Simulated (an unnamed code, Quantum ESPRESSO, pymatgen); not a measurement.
# Which functional reproduces the cell of CuAsS (Lautite)?, part 2 of 2

The experiment: a structure determination of CuAsS (Lautite) (doi:10.1107/S1600536808004492, 2008; from the Crystallography Open Database) gives coordinates of symmetry Pnma and, in the standard setting, a = 11.3470 Å, b = 3.7533 Å, c = 5.4530 Å, at 298 K. Of 1 other database entry left by a screen for date, conditions and known doubts (one for each paper, copies merged, outliers from papers on other subjects dropped), 1 agrees within 0.3 % on the edges; its volume differs by +0.1 %. The paper may order the axes otherwise. The database also has entries of this formula in Pna2_1, which weren't examined. The calculations give a static lattice, without the thermal and zero-point expansion that the measured cell holds, so a cell somewhat smaller than measured can be the better one. How near does each level of theory come, and at what cost?

Plane-wave DFT relaxations.

So far, conv a (Å): step 2 (PBEsol, the base run) 11.3; step 3 (PBEsol+U) 11.3.

## (4) r2SCAN

Level of this step: DFT, r2SCAN, plane waves, PAW files of the set soft_1, scalar-relativistic, ferromagnetic start, cell and ions relaxed at zero pressure, no thermal or zero-point expansion; PAW set soft_1 (unnamed code).

One rung up, r2SCAN tells covalent, metallic and weak bonds apart. The cutoff is 500 eV.

input.yaml reads:

```yaml
crystal:
  lattice:
    - [11.347, 0.0, 0.0]
    - [0.0, 3.7533, 0.0]
    - [0.0, 0.0, 5.453]
  atoms:
    - { symbol: Cu, position: [0.17454, 0.25, 0.06264], spin: 0.6 }
    - { symbol: Cu, position: [0.32546, 0.75, 0.56264], spin: 0.6 }
    - { symbol: Cu, position: [0.67454, 0.25, 0.43736], spin: 0.6 }
    - { symbol: Cu, position: [0.82546, 0.75, 0.93736], spin: 0.6 }
    - { symbol: As, position: [0.01373, 0.25, 0.35177] }
    - { symbol: As, position: [0.48627, 0.75, 0.85177] }
    - { symbol: As, position: [0.51373, 0.25, 0.14823] }
    - { symbol: As, position: [0.98627, 0.75, 0.64823] }
    - { symbol: S, position: [0.16576, 0.75, 0.8196] }
    - { symbol: S, position: [0.33424, 0.25, 0.3196] }
    - { symbol: S, position: [0.66576, 0.75, 0.6804] }
    - { symbol: S, position: [0.83424, 0.25, 0.1804] }
magnetization:
  spin_polarized: true
kpoints:
  mp_grid: { grid: [3, 7, 5] }
scf:
  occupations: { method: fermi_dirac, width: 0.05 }
hamiltonian:
  xc: r2scan
  pseudopotentials: { kind: paw, paw: { folder: soft_1 } }
relax:
  f_tol: 0.01
  max_steps: 60
  cell: { stress_tol: 0.02 }
output:
  forces: true
  stress: true
```

Run with:

```
$ dft run input.yaml --threads 4 --pin off --max-ram 8192MiB --backend cpu --events-out ev --progress --plain --runs-dir out
```

Numbers of over 12 decimals in the logs are rounded to 6 here.

The program printed:

```text
[...]
Crystal: 12 atoms, lattice volume = 232.236 Å³
Basis set: ecut = 500 eV, 5855 PW (Γ), exchange–correlation on 360×120×160 points (64 copies of the dense FFT grid, shifted against one another)
Bands: 98, of which v1, the nominal top of the filled ones, is band 80 counted from 1 (79 counted from 0)
Symmetry: 8 space group operations
[...]
- { symbol: As, position: [0.486508, 0.75, 0.848898] }
    - { symbol: As, position: [0.513492, 0.250000, 0.151102] }
    - { symbol: As, position: [0.986508, 0.75, 0.651102] }
    - { symbol: S, position: [0.168150, 0.75, 0.827047] }
    - { symbol: S, position: [0.331850, 0.250000, 0.327047] }
    - { symbol: S, position: [0.668150, 0.75, 0.672953] }
    - { symbol: S, position: [0.831850, 0.250000, 0.172953] }
[key lines of the parts left out:]
SCF converged after 9 iterations
Magnetization: -0.0000 μB (80.0000 up, 80.0000 down)
Free energy (F): -49609.504103 eV
Fermi energy:    9.350319 eV
P = ⅓ Tr σ = 0.0009 GPa (0.009 kbar)
```

Elapsed: 4.8 min, on 4 threads of Arm Neoverse V1, shared host; peak memory 1.9 GiB.

The PAW files were generated with PBE; the program regenerates their frozen core for this functional.

Conventional cell: a = 11.3402 Å (-0.06 %), b = 3.7718 Å (+0.49 %), c = 5.4040 Å (-0.90 %); volume 19.262 Å³ an atom; the starting moments died out.

r2SCAN: volume error -0.5 %, against -2.5 % for PBEsol; the edges move by 0.96 % at most.

## (5) LDA

The local density approximation comes next; it usually gives cells that are too small.

Edit input.yaml of step 4 so:

```diff
@@ -25,4 +25,4 @@
 hamiltonian:
-  xc: r2scan
-  pseudopotentials: { kind: paw, paw: { folder: soft_1 } }
+  xc: lda
+  pseudopotentials: { kind: paw, paw: { folder: soft_1 }, xc_functional: pbe }
 relax:
```

The program printed:

```text
[...]
Crystal: 12 atoms, lattice volume = 232.236 Å³
Basis set: ecut = 420 eV, 4511 PW (Γ)
Bands: 98, of which v1, the nominal top of the filled ones, is band 80 counted from 1 (79 counted from 0)
Symmetry: 8 space group operations
[...]
k-points: 24 of 105
[...]
Starting moments: Σ|m| = 2.4 μB on 4 of 12 sites
[...]
- { symbol: As, position: [0.485044, 0.75, 0.847424] }
    - { symbol: As, position: [0.514956, 0.250000, 0.152576] }
    - { symbol: As, position: [0.985044, 0.75, 0.652576] }
    - { symbol: S, position: [0.170031, 0.75, 0.831035] }
    - { symbol: S, position: [0.329969, 0.250000, 0.331035] }
    - { symbol: S, position: [0.670031, 0.75, 0.668965] }
    - { symbol: S, position: [0.829969, 0.250000, 0.168965] }
[key lines of the parts left out:]
SCF converged after 8 iterations
Magnetization: -0.0000 μB (80.0000 up, 80.0000 down)
Free energy (F): -48798.007577 eV
Fermi energy:    9.846954 eV
P = ⅓ Tr σ = -0.0014 GPa (-0.014 kbar)
```

It took 2.4 min on 4 threads; peak memory 1.2 GiB.

Conventional cell: a = 11.1526 Å (-1.71 %), b = 3.7185 Å (-0.93 %), c = 5.2919 Å (-2.95 %); volume 18.289 Å³ an atom; the starting moments died out.

LDA: volume error -5.5 %, against -2.5 % for PBEsol; the edges move by 1.13 % at most.

## (6) All runs together

| run | Δa (%) | Δb (%) | Δc (%) | ΔV (%) | largest atom shift from the start (Å) | wall time |
| --- | --- | --- | --- | --- | --- | --- |
| PBEsol | -0.79 | +0.08 | -1.84 | -2.5 | 0.066 | 2.2 min |
| PBEsol+U (Cu 4 eV) | -0.69 | +0.36 | -0.98 | -1.3 | 0.039 | 3.4 min |
| r2SCAN | -0.06 | +0.49 | -0.90 | -0.5 | 0.049 | 4.8 min |
| LDA | -1.71 | -0.93 | -2.95 | -5.5 | 0.077 | 2.4 min |

Shifts are changes of fractional coordinates times the final cell. The unnamed code times are on 4 threads of Arm Neoverse V1, shared host.

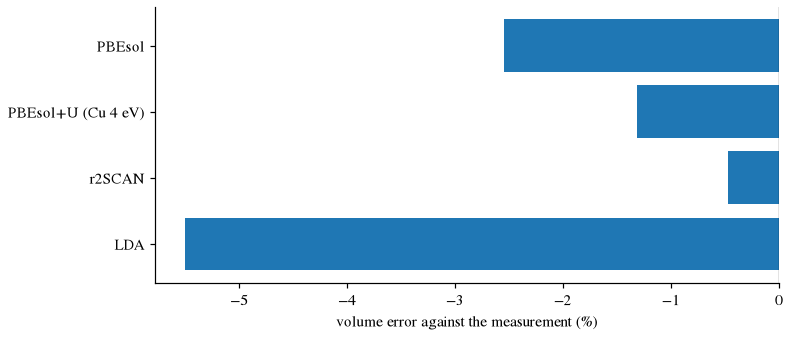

Volume error of each run; bars to the left are cells smaller than measured.

## (7) Results

```json
{
  "measured volume": "19.353 Å³ an atom",
  "range over the levels shown, base settings": "-5.5 to -0.5 %",
  "a, r2SCAN": "11.3402 Å (measured 11.3470 Å)",
  "b, r2SCAN": "3.7718 Å (measured 3.7533 Å)",
  "c, r2SCAN": "5.4040 Å (measured 5.4530 Å)"
}
```

In words: Among the levels shown here at base settings, nearest the measured volume is r2SCAN (-0.5 %) and furthest LDA (-5.5 %). Thermal and zero-point motion add to the measured volume, from a few tenths of a percent in stiff or open networks to a few percent in soft salts, soft metals and crystals of the lightest elements, and a static lattice lacks it, so the fair target lies somewhat below the measured value, by an amount that wasn't calculated. The order among levels that lie close together is therefore not settled, and convergence was looked at for the base level at most. PBEsol adds 3.0 points of volume to LDA, and both lie below the measurement. The error isn't isotropic: the best volume hides -0.9 % on c and +0.5 % on b. The U moves the volume by +1.2 points and leaves the state without moments; what a given U does depends on the projectors. No denser mesh or higher cutoff was run at the base level, so convergence in that isn't shown. The runs end metallic in PBEsol and LDA and with a gap in PBEsol+U (Cu 4 eV) and r2SCAN, so part of the spread is a change of electronic state. Among the unnamed-code levels shown, wall times run from 2.2 min (PBEsol) to 4.8 min (r2SCAN); they depend on the number of relaxation steps and on a shared host as well as on the functional. The series held 3 more runs that this account leaves out, of which 2 didn't finish. A further level at base settings is among them, so «nearest», «furthest» and the ranges hold for the levels shown alone.

[Logs are printed without paths, hosts, clocks, repeated set-up lines and the standing remarks that a program may print on its own settings, such as how far it seeks lower states.]

[Hosts, paths, dates, database ids (printed as entryN), source tags and the programs' standing remarks are cut or masked in the printed files.]

[Quantum ESPRESSO's closing line is left out.]

[This study's Quantum ESPRESSO runs used version 7.5.]
